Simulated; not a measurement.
# Li₃BrO: phonons at three volumes

Li₃BrO, cubic, space group Pm3̄m (No. 221), a = 3.936 Å. Phonons computed with PBEsol in the unnamed code at this volume V and at 0.97 and 1.03 V.

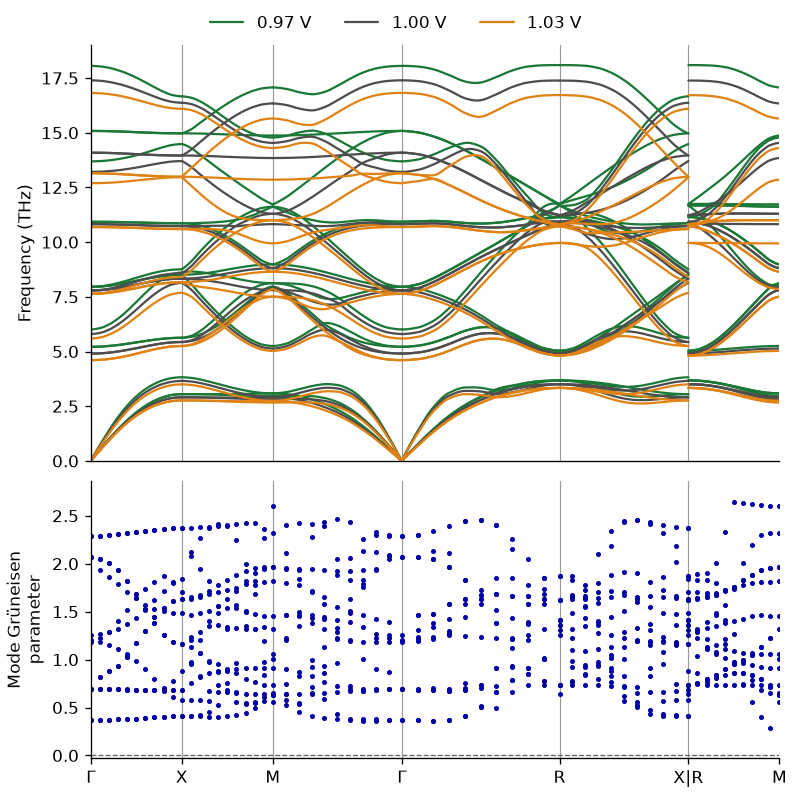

From 97 to 103 % of the volume the highest frequency goes from 18.09 THz to 16.82 THz. Every branch softens as the crystal expands. The lower panel gives the mode Grüneisen parameters, −d ln ω / d ln V, one dot for each branch and wavevector. Their median on this path is 1.26.

Measured cost of this study's runs, whether or not they are used above (unnamed code, PBEsol, Li3BrO, 5 atoms, cutoff 420 eV), all on 4 threads of Arm Neoverse V1, shared host:

| run | k-mesh | q-mesh | runs | wall time |
| --- | --- | --- | --- | --- |
| SCF | 4×4×4 | – | 1 | 1 s |
| cell relaxation | 6×6×6 | – | 2 | 1.3 to 3.7 s each |
| cell relaxation | 8×8×8 | – | 1 | 1.9 s |
| DFPT phonons and Raman tensors | 8×8×8 | – | 1 | 72 s |
| DFPT phonons | 8×8×8 | 4×4×4 | 3 | 5.7 to 6 min each |
| SCF | 8×8×8 | – | 2 | 0.85 to 0.88 s each |
